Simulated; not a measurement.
**Single-point calculation, with input and output: CuPd**

CuPd (Amm2, 2 atoms in the cell), computed with DFT PBEsol, scalar-relativistic, plane waves, PAW, no spin polarisation.

The structure derives from an entry of the Crystallography Open Database. It belongs to a series of runs on one base structure; here: atom 1 (Cu) moved by (-0.300, -0.300) A along x and z. Figures and captions count atoms from 1; the log counts them from 0 in places.

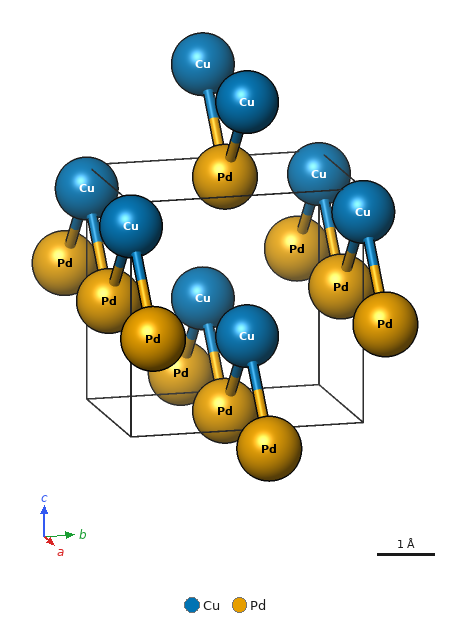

*The input geometry (ball-and-stick view of the cell 2 times as large as that of the calculation, set on its symmetry axes, seen slightly off an axis; bonded neighbours outside the cell are drawn too). An atom can appear more than once, as a periodic image.*

Near neighbours in the periodic cell (some may lie outside the picture): Cu has 2 Pd at 2.25 Å; Pd has 2 Cu at 2.25 Å.

### The input
```yaml
crystal:
  lattice:
    - [2.988, 0.0, 0.0]
    - [0.0, 2.988, 0.0]
    - [0.0, 0.0, 2.988]
  atoms:
    - { symbol: Cu, position: [-0.1004016064, 0.0, -0.1004016064] }
    - { symbol: Pd, position: [0.5, 0.5, 0.5] }
basis:
  ecutwfc: 420
kpoints:
  mp_grid: { grid: [16, 16, 16] }
hamiltonian:
  xc: pbesol
scf:
  occupations: { method: gaussian, width: 0.15 }
output:
  forces: true
  stress: true
  eigenvalues: true
  write_density: true
  write_potential: true
  elf: true
  volumetric_format: npy
```

Command:
```bash
dft run input.yaml --threads 1 --pin off --max-ram 2560MiB --backend cpu --events-out ev --progress --plain --runs-dir out
```

### What the program printed
```
Engine: dft, aarch64-unknown-linux-gnu
Pseudopotentials: kind: paw
Pseudopotential: Cu, paw, valence charge 19, recommended cutoff 420 eV (normal), Cu.paw
Pseudopotential: Pd, paw, valence charge 18, recommended cutoff 420 eV (normal), Pd.paw
Functional definition: PBEsol
  exchange = pbesol_x
  correlation = pbesol_c
Crystal: 2 atoms, lattice volume = 26.677 Å³
Basis set: ecut = 420 eV, 485 PW (Γ), exchange–correlation on 40×40×40 points (8 copies of the dense FFT grid, shifted against one another)
Bands: 23, of which v1, the nominal top of the filled ones, is band 19 counted from 1 (18 counted from 0)
Symmetry: 4 space group operations
Space group: Amm2 (ITA 38), of the structure as read, at distance tolerance 3.0e-5 Å
k-points: 657 of 4096 (time reversal used)
Non-local potential: Cu, projectors of the file, l = 0: 3, l = 1: 2, l = 2: 3, l = 3: 1
Non-local potential: Pd, projectors of the file, l = 0: 2, l = 1: 2, l = 2: 2, l = 3: 1
PAW form: soft (Blöchl's): semilocal exchange-correlation on the pseudo side does not see the compensation charge
PAW frozen core: Cu, regenerated for the run's functional, and the local potential with it (the file was generated under x = pbe(κ = 0.804, μ = 0.2195149727645171), c = pbe(β = 0.06672455060314922))
PAW frozen core: Pd, regenerated for the run's functional, and the local potential with it (the file was generated under x = pbe(κ = 0.804, μ = 0.2195149727645171), c = pbe(β = 0.06672455060314922))
PAW one-centre angular grid: Cu, 590 points (default); XC on 64 Gauss nodes
PAW one-centre angular grid: Pd, 590 points (default); XC on 64 Gauss nodes
Initial density: superposition of atomic densities (neutral atoms: chi_scale 0, normalization atom), corrected by the library's trained network
Initial wavefunctions: pseudopotential atomic-orbital guess
Functional: x = pbesol(κ = 0.804, μ = 0.12345679012345678), c = pbesol(β = 0.046)
SCF iter   1: F=—  HF=-13494.960564 eV  |F-HF|=—  |Δ(HF+E_count)|=         —  Δρ=1.65e-2  dr2=4.22e-2  ethr=1.77e-3  ⟨swp⟩=5.1  Hψ=61686  notcnv=0
preconditioner: auto → none  [metal: Δε(μ)=0.002 eV  Ē_g=10.574 eV  σ=0.150 eV  W_gap=0.01  n_scr=6 (ndim 8)  ℏωp=32.9 eV  f_vac=0.000  D(μ)=1.21/eV (n_scr^D=6)  sad-step TF]
SCF iter   2: F=—  HF=-13494.952943 eV  |F-HF|=—  |Δ(HF+E_count)|=   7.62e-3  Δρ=5.14e-3  dr2=5.32e-3  ethr=1.14e-4  ⟨swp⟩=2.3  Hψ=27979  notcnv=0
SCF iter   3: F=—  HF=-13494.951721 eV  |F-HF|=—  |Δ(HF+E_count)|=   1.22e-3  Δρ=1.24e-3  dr2=2.10e-4  ethr=1.44e-5  ⟨swp⟩=2.6  Hψ=23791  notcnv=0
SCF iter   4: F=—  HF=-13494.951678 eV  |F-HF|=—  |Δ(HF+E_count)|=   4.37e-5  Δρ=2.19e-4  dr2=9.68e-6  ethr=5.67e-7  ⟨swp⟩=1.8  Hψ=19992  notcnv=0
SCF iter   5: F=—  HF=-13494.951626 eV  |F-HF|=—  |Δ(HF+E_count)|=   5.19e-5  Δρ=4.23e-5  dr2=2.16e-7  ethr=2.62e-8  ⟨swp⟩=2.1  Hψ=20867  notcnv=0
SCF iter   6: F=-13494.951626 eV  HF=-13494.951626 eV  |F-HF|=7.39e-9  |Δ(HF+E_count)|=   1.66e-7  Δρ=8.77e-6  dr2=1.10e-8  ethr=2.70e-10  ⟨swp⟩=8.7  Hψ=99162  notcnv=0
SCF 1 converged in 6 iterations: F = -13494.951626 eV  dr2 = 1.10e-8
  greatest PAW one-centre occupation: 1.000 electrons in one spin orbital (limit 2), on the Cu atom at site 0 (counted from 0), in its partial waves of l = 0
```

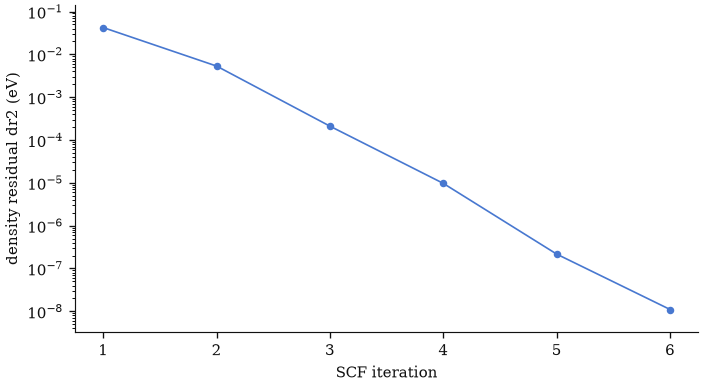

*Convergence of the self-consistent field: density residual dr2 against the SCF iteration.*

The residual falls at every step.

```
SCF converged after 6 iterations
Free energy (F): -13494.951626 eV
Harris-Foulkes:  -13494.951626 eV  (|F-HF|=7.39e-9)
Internal energy: -13494.938416 eV  (E = F + TS)
E sigma→0 (E₀):  -13494.945021 eV
Entropy (-TS):   -0.013210 eV (-6.605 meV/atom)
Fermi energy:    17.977699 eV
--- Per-component energies (eV) ---
  E_band       = -493.466190
  E_kinetic    = 816.541309
  E_local      = -6027.829259  (includes V_loc(G=0)·N_el)
  E_nonlocal   = 613.620065
  E_hartree    = 2606.928226
  E_xc         = -257.196230
  E_vxc        = -327.215063  (∫ρ·V_xc dr)
  E_paw        = -5313.192277  (= ΣΔE_a)
  E_vpaw       = -782.438425  (= ΣTr[D̂ρ^β])
  E_aug_tail   = 0.000490  (compensation charges beyond the density's cutoff)
  E_ewald      = -5934.319466
  E_core_change = 0.508726  (= ΣΔE_core)
  E_smearing   = -0.013210  (= −TS)
  E_closure    = 0.000000  (closes the sum)
  Σ components = -13494.951626   (vs F -13494.951626, Δ=0.00e0)
--- Forces (eV/Å), atoms counted from 1 ---
  atom   1  Cu     2.64093439     0.00000000     2.64093439
  atom   2  Pd    -2.64083194     0.00000000    -2.64083194
  max |Σ_I F_I| component: 1.02e-4 eV/Å
--- Stress (GPa, compression-positive) ---
        6.370641       0.000000      12.422220
        0.000000      16.988065       0.000000
       12.422220       0.000000       6.370641
  P = ⅓ Tr σ = 9.9098 GPa (99.098 kbar)
--- Band table (eV; the first three rows and the last of 657) ---
  k-point 0: bands = ["-93.6700", "-65.9560", "-51.2329", "-51.2271", "-51.1496", "-31.7196", "-31.7090", "-31.6225", "9.9973", "12.9556", "13.3062", "14.6660", "15.4194", "15.6450", "16.2845", "16.7731", "17.1937", "17.3977", "18.0233", "26.7843", "27.4244", "27.4419", "33.2138"]
  k-point 1: bands = ["-93.6700", "-65.9558", "-51.2331", "-51.2271", "-51.1498", "-31.7193", "-31.7107", "-31.6241", "10.0720", "12.9797", "13.3392", "14.6658", "15.4189", "15.6427", "16.2790", "16.7279", "17.1642", "17.3950", "17.9901", "26.8318", "26.9361", "27.5671", "33.1878"]
  k-point 2: bands = ["-93.6699", "-65.9552", "-51.2335", "-51.2270", "-51.1502", "-31.7186", "-31.7160", "-31.6282", "10.2929", "13.0472", "13.4360", "14.6652", "15.4149", "15.6357", "16.2426", "16.6409", "17.0746", "17.3720", "17.9087", "25.5442", "27.3741", "27.9159", "33.0787"]
  k-point 656: bands = ["-93.6688", "-65.9381", "-51.2408", "-51.2343", "-51.1567", "-31.7952", "-31.7836", "-31.6972", "13.7487", "13.8490", "13.9380", "15.0673", "15.0961", "15.1381", "16.4521", "16.4899", "17.4826", "17.5345", "23.5192", "24.4671", "25.1572", "25.7404", "27.1226"]
```

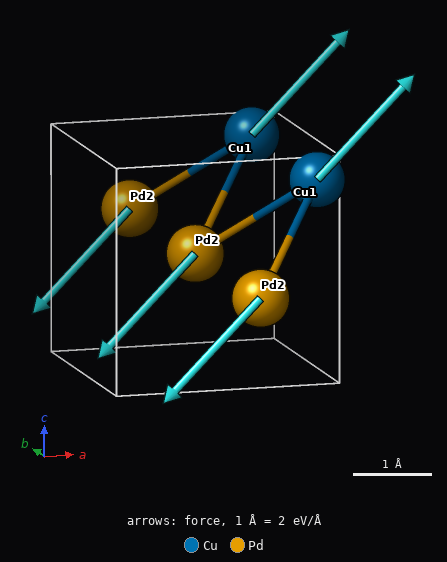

*Forces on the atoms as teal arrows (ball-and-stick view of the cell of the calculation, seen slightly off an axis; bonded neighbours outside the cell are drawn too; atoms are numbered from 1 in the order of the input).*

The largest act on Cu1 (3.73 eV/Å); Pd2 (3.73 eV/Å). The geometry is not a stationary point of this energy.

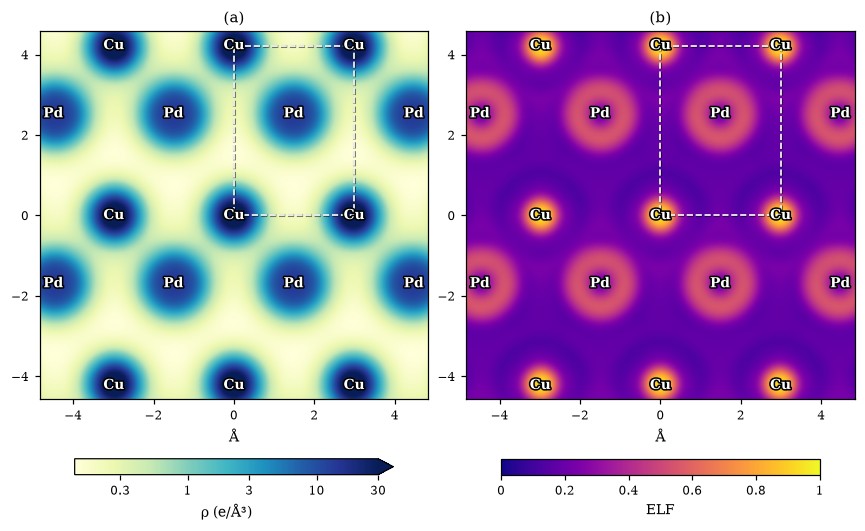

*(a) valence pseudo-density; (b) ELF on the (010) plane of the conventional cell.*

Atoms in the plane: Cu and Pd. Cu–Pd (2.25 Å): ρ at the midpoint is about 0.62 e/Å³; the ELF is about 0.25 at the midpoint (no localised pair between them). Away from the nuclei the density in this plane falls to 0.13 e/Å³ at its lowest. The strong features right at Cu and Pd lie inside the PAW spheres (semicore, d or f shells) and say nothing about bonding. In a PAW calculation such maps are meaningful between the atoms, not at the nuclei.

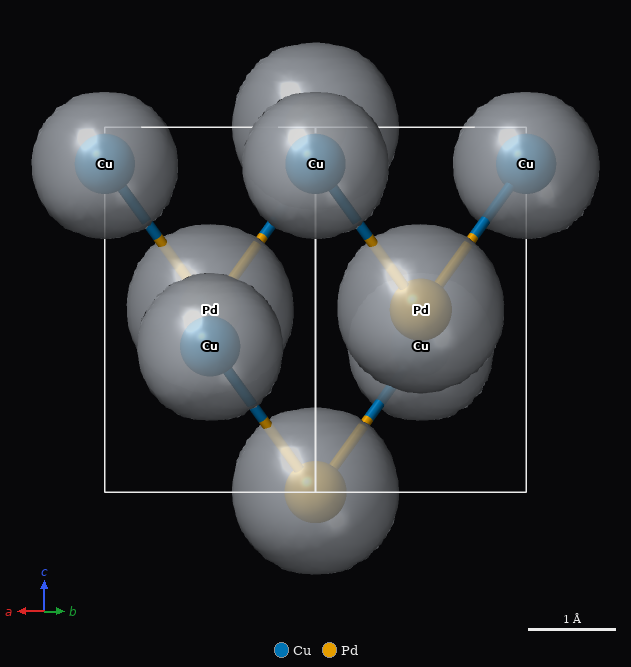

*Isosurface of the valence pseudo-density at 0.8 e/Å³ (grey), seen along [110]. Sticks mark near contacts. The outline is the cell set on symmetry axes.*

At this value the density breaks into separate islands; it holds about 85 % of the electrons treated as valence (semicore included). It is pinched off along the Cu–Pd (2.25 Å) contacts. On the grid the lowest density along these lines, outside the cores, is 0.58 e/Å³ (Cu–Pd, 2.25 Å).

### Summary

```tsv
quantity	value
outcome	converged
space group (tolerance 0.01 Å)	Amm2 (38)
electrons treated	37
free energy	−13494.9516 eV
Fermi energy	17.978 eV
gap on the k-point mesh	none (metallic)
pressure	9.91 GPa
largest force (length of the vector)	3.735 eV/Å
hardware	1 thread of Arm Neoverse V1, 24 GiB of memory available, shared host
wall time	43 s
peak memory	0.62 GiB
```
